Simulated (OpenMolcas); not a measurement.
Run report: Fe³⁺, multiconfigurational calculation

- system: Fe³⁺, among 5 point charges of −1.5 e at 1.79 Å, square pyramid (C4v), axial distortion 0.96, whose field is part of the energies.
- method: state-averaged SS-CASPT2, IPEA shift 0.25, imaginary shift 0.1 hartree, closed shells 3s 3p correlated, active space 5 electrons in the shell 3d, basis ANO-RCC-VDZP, DKH2 scalar Hamiltonian, spin-orbit coupling by RASSI with atomic mean-field integrals (OpenMolcas)

## Input
```
&GATEWAY
Coord
1

Fe 0.0 0.0 0.0
Basis=ANO-RCC-VDZP
Group=NoSym
NoMove
AngMom=0.0 0.0 0.0
AMFI
XField
5 Angstrom 0
1.790000 0.000000 0.000000 -1.500000
0.000000 1.790000 0.000000 -1.500000
-1.790000 0.000000 0.000000 -1.500000
0.000000 -1.790000 0.000000 -1.500000
0.000000 0.000000 1.718400 -1.500000
&SEWARD
&RASSCF
FileOrb=start.orb
Symmetry=1
Spin=6
nActEl=5 0 0
Inactive=9
Ras2=5
CIRoot=1 1 1
SDav=1
CIMx=300
Iter=120 100
PrWF=0.3
OrbListing=Nothing
MaxOrb=0
>>> COPY $Project.JobIph JOB001
&RASSCF
FileOrb=start.orb
Symmetry=1
Spin=4
nActEl=5 0 0
Inactive=9
Ras2=5
CIRoot=24 24 1
SDav=24
CIMx=300
Iter=120 100
PrWF=0.3
OrbListing=Nothing
MaxOrb=0
>>> COPY $Project.JobIph JOB002
&RASSCF
FileOrb=start.orb
Symmetry=1
Spin=2
nActEl=5 0 0
Inactive=9
Ras2=5
CIRoot=75 75 1
SDav=75
CIMx=300
Iter=120 100
PrWF=0.3
OrbListing=Nothing
MaxOrb=0
>>> COPY $Project.JobIph JOB003
&RASSI
NrOfJobIphs=3 1 24 75
1
1 2 3 4 5 6 7 8 9 10 11 12 13 14 15 16 17 18 19 20 21 22 23 24
1 2 3 4 5 6 7 8 9 10 11 12 13 14 15 16 17 18 19 20 21 22 23 24 25 26 27
28 29 30 31 32 33 34 35 36 37 38 39 40 41 42 43 44 45 46 47 48 49 50 51
52 53 54 55 56 57 58 59 60 61 62 63 64 65 66 67 68 69 70 71 72 73 74 75
IphNames
JOB001
JOB002
JOB003
EJob
SpinOrbit
DIPRint=1.0
SOCoupling=1000.0
Subsets=2
Property=9
'ANGMOM' 1 'ANGMOM' 2 'ANGMOM' 3 'MLTPL  1' 1 'MLTPL  1' 2 'MLTPL  1' 3
'AMFI' 1 'AMFI' 2 'AMFI' 3
SOProperty=3
'ANGMOM' 1 'ANGMOM' 2 'ANGMOM' 3
>>> COPY JOB001 $Project.JobIph
&CASPT2
Multistate=1 1
Frozen=5
IPEA=0.25
Imaginary=0.1
MaxIter=60
WThr=0.0 0.3 0.05
PrWF=0.5
NoMix
>>> COPY JOB002 $Project.JobIph
&CASPT2
Multistate=24 1 2 3 4 5 6 7 8 9 10 11 12 13 14 15 16 17 18 19 20 21 22
23 24
NoMult
Frozen=5
IPEA=0.25
Imaginary=0.1
MaxIter=60
WThr=0.0 0.3 0.05
PrWF=0.5
NoMix
>>> COPY JOB003 $Project.JobIph
&CASPT2
Multistate=75 1 2 3 4 5 6 7 8 9 10 11 12 13 14 15 16 17 18 19 20 21 22
23 24 25 26 27 28 29 30 31 32 33 34 35 36 37 38 39 40 41 42 43 44 45 46
47 48 49 50 51 52 53 54 55 56 57 58 59 60 61 62 63 64 65 66 67 68 69 70
71 72 73 74 75
NoMult
Frozen=5
IPEA=0.25
Imaginary=0.1
MaxIter=60
WThr=0.0 0.3 0.05
PrWF=0.5
NoMix
```

The file start.orb holds starting orbitals from an earlier step. A driver script formed the levels outside the program, from RASSI's spin-orbit matrix and the CASPT2 energies (for multi-state variants, the effective Hamiltonian), averaged over the components of each term or state. The log and the time are those of the CASPT2 step.

Hardware: 1 thread of Arm Neoverse V2, 24 GiB of memory available, shared host.

Run as:
```bash
OMP_NUM_THREADS=1 MOLCAS_MEM=1689 MOLCAS_PROJECT=a pymolcas a.inp > a.log  # once for each step of the input, in one work folder
```

## Log (extracts)
```
--- CASPT2 ---
Orbital specifications:
      -----------------------

      Symmetry species                           1
                                                 a
      Frozen orbitals                            5
      Inactive orbitals                          4
      Active orbitals                            5
      Secondary orbitals                        20
      Deleted orbitals                           0
      Number of basis functions                 34
Type of calculation                        SS-CASPT2
      Fock operator                              state-specific
      IPEA shift                                 0.25
      Real shift                                 0.00
      Imaginary shift                            0.10
      The input orbitals will be transformed to quasi-canonical
Reference energy:       -1276.2056623623
      E2 (Non-variational):      -0.2667833093
      Shift correction:          -0.0001104369
      E2 (Variational):          -0.2668937462
      Total energy:           -1276.4725561085
      Residual norm:              0.0000005399
      Reference weight:           0.95883
      Contributions to the CASPT2 correlation energy
      Active & Virtual Only:         -0.0538437892
      One Inactive Excited:          -0.1366116431
      Two Inactive Excited:          -0.0763278770
::    CASPT2 Root  1     Total energy:  -1276.47255611
--- CASPT2 ---
Orbital specifications:
      -----------------------

      Symmetry species                           1
                                                 a
      Frozen orbitals                            5
      Inactive orbitals                          4
      Active orbitals                            5
      Secondary orbitals                        20
      Deleted orbitals                           0
      Number of basis functions                 34
Type of calculation                        SS-CASPT2
      Fock operator                              state-specific
      IPEA shift                                 0.25
      Real shift                                 0.00
      Imaginary shift                            0.10
      The input orbitals will be transformed to quasi-canonical
Reference energy:       -1276.0458956205
      E2 (Non-variational):      -0.2798638345
      Shift correction:          -0.0001957396
      E2 (Variational):          -0.2800595741
      Total energy:           -1276.3259551946
      Residual norm:              0.0000002104
      Reference weight:           0.95535
      Contributions to the CASPT2 correlation energy
      Active & Virtual Only:         -0.0596417650
      One Inactive Excited:          -0.1426481233
      Two Inactive Excited:          -0.0775739462
Reference energy:       -1276.0458956205
      E2 (Non-variational):      -0.2798638231
      Shift correction:          -0.0001957395
      E2 (Variational):          -0.2800595626
      Total energy:           -1276.3259551831
      Residual norm:              0.0000002104
      Reference weight:           0.95535
      Contributions to the CASPT2 correlation energy
      Active & Virtual Only:         -0.0596417509
      One Inactive Excited:          -0.1426481227
      Two Inactive Excited:          -0.0775739496
::    CASPT2 Root  1     Total energy:  -1276.32595519
::    CASPT2 Root  2     Total energy:  -1276.32595518
::    CASPT2 Root  3     Total energy:  -1276.32267497
::    CASPT2 Root  4     Total energy:  -1276.32343825
::    CASPT2 Root  5     Total energy:  -1276.31925129
::    CASPT2 Root  6     Total energy:  -1276.31925129
::    CASPT2 Root  7     Total energy:  -1276.31912843
::    CASPT2 Root  8     Total energy:  -1276.31792016
::    CASPT2 Root  9     Total energy:  -1276.31409020
::    CASPT2 Root 10     Total energy:  -1276.30661370
::    CASPT2 Root 11     Total energy:  -1276.30661370
::    CASPT2 Root 12     Total energy:  -1276.29490534
::    CASPT2 Root 13     Total energy:  -1276.28324307
::    CASPT2 Root 14     Total energy:  -1276.29009055
::    CASPT2 Root 15     Total energy:  -1276.28272302
::    CASPT2 Root 16     Total energy:  -1276.28044487
::    CASPT2 Root 17     Total energy:  -1276.28044487
::    CASPT2 Root 18     Total energy:  -1276.21770461
::    CASPT2 Root 19     Total energy:  -1276.21551865
::    CASPT2 Root 20     Total energy:  -1276.21569093
::    CASPT2 Root 21     Total energy:  -1276.21569094
::    CASPT2 Root 22     Total energy:  -1276.19854150
::    CASPT2 Root 23     Total energy:  -1276.19854150
::    CASPT2 Root 24     Total energy:  -1276.19594597
--- CASPT2 ---
Orbital specifications:
      -----------------------

      Symmetry species                           1
                                                 a
      Frozen orbitals                            5
      Inactive orbitals                          4
      Active orbitals                            5
      Secondary orbitals                        20
      Deleted orbitals                           0
      Number of basis functions                 34
Type of calculation                        SS-CASPT2
      Fock operator                              state-specific
      IPEA shift                                 0.25
      Real shift                                 0.00
      Imaginary shift                            0.10
      The input orbitals will be transformed to quasi-canonical
Reference energy:       -1275.9760602162
      E2 (Non-variational):      -0.2787415627
      Shift correction:          -0.0001010700
      E2 (Variational):          -0.2788426327
      Total energy:           -1276.2549028490
      Residual norm:              0.0000003364
      Reference weight:           0.95675
      Contributions to the CASPT2 correlation energy
      Active & Virtual Only:         -0.0571886930
      One Inactive Excited:          -0.1498062536
      Two Inactive Excited:          -0.0717466161
Reference energy:       -1275.9742659052
      E2 (Non-variational):      -0.2796716387
      Shift correction:          -0.0001473564
      E2 (Variational):          -0.2798189951
      Total energy:           -1276.2540849003
      Residual norm:              0.0000001301
      Reference weight:           0.95549
      Contributions to the CASPT2 correlation energy
      Active & Virtual Only:         -0.0574497010
      One Inactive Excited:          -0.1513812575
      Two Inactive Excited:          -0.0708406802
::    CASPT2 Root  1     Total energy:  -1276.25490285
::    CASPT2 Root  2     Total energy:  -1276.25408490
::    CASPT2 Root  3     Total energy:  -1276.25408490
::    CASPT2 Root  4     Total energy:  -1276.25251475
::    CASPT2 Root  5     Total energy:  -1276.25130924
::    CASPT2 Root  6     Total energy:  -1276.25049041
::    CASPT2 Root  7     Total energy:  -1276.25049041
::    CASPT2 Root  8     Total energy:  -1276.25085717
::    CASPT2 Root  9     Total energy:  -1276.25128413
::    CASPT2 Root 10     Total energy:  -1276.24704420
::    CASPT2 Root 11     Total energy:  -1276.24704420
::    CASPT2 Root 12     Total energy:  -1276.24719921
::    CASPT2 Root 13     Total energy:  -1276.24651308
::    CASPT2 Root 14     Total energy:  -1276.24521966
::    CASPT2 Root 15     Total energy:  -1276.24243086
::    CASPT2 Root 16     Total energy:  -1276.24243087
::    CASPT2 Root 17     Total energy:  -1276.23726164
::    CASPT2 Root 18     Total energy:  -1276.23197803
::    CASPT2 Root 19     Total energy:  -1276.23054560
::    CASPT2 Root 20     Total energy:  -1276.22827308
::    CASPT2 Root 21     Total energy:  -1276.22827308
::    CASPT2 Root 22     Total energy:  -1276.22801000
::    CASPT2 Root 23     Total energy:  -1276.22801001
::    CASPT2 Root 24     Total energy:  -1276.21912430
::    CASPT2 Root 25     Total energy:  -1276.21957835
::    CASPT2 Root 26     Total energy:  -1276.21383467
::    CASPT2 Root 27     Total energy:  -1276.21383467
::    CASPT2 Root 28     Total energy:  -1276.21186012
::    CASPT2 Root 29     Total energy:  -1276.21016287
::    CASPT2 Root 30     Total energy:  -1276.20743047
```

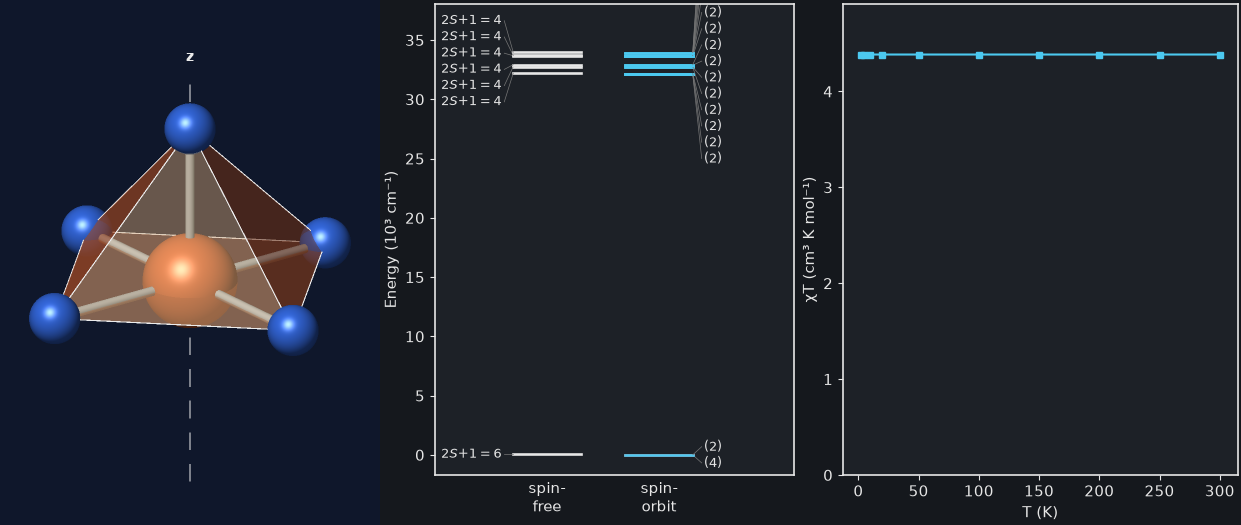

Fe³⁺ (3d⁵) among 5 point charges of −1.5 e at 1.79 Å, arranged as: square pyramid (C4v), axial distortion 0.96, with its levels and susceptibility. Labels give the representation in O, Td, D4 or D3 as the site allows (double group for half-integer spin) where it could be assigned and, in brackets, the degeneracy; spin-free states, where drawn, share the zero of the spin-orbit levels. Powder susceptibility by Van Vleck's formula. The ground level is 4-fold degenerate, 100 % from states of spin multiplicity 6. The next level lies at 0.065 cm⁻¹. χT is 4.39 cm³ K mol⁻¹ at 2 K and 4.39 at 300 K, an effective moment of 5.92 μB.

## Summary

- outcome: converged
- energy of the lowest spin-free term: −1276.47256 hartree
- energy of the lowest spin-orbit level: −1276.47270 hartree
- CASPT2 correlation energy: −0.2669 hartree
- largest spread among components of a term: 0.0 cm⁻¹
- lowest reference weight: 0.945
- wall time: 8 s

## Notes

Caveats: point charges lack covalency, field too small at true ligand charges; small active space favours high spin, ground spin may be wrong.
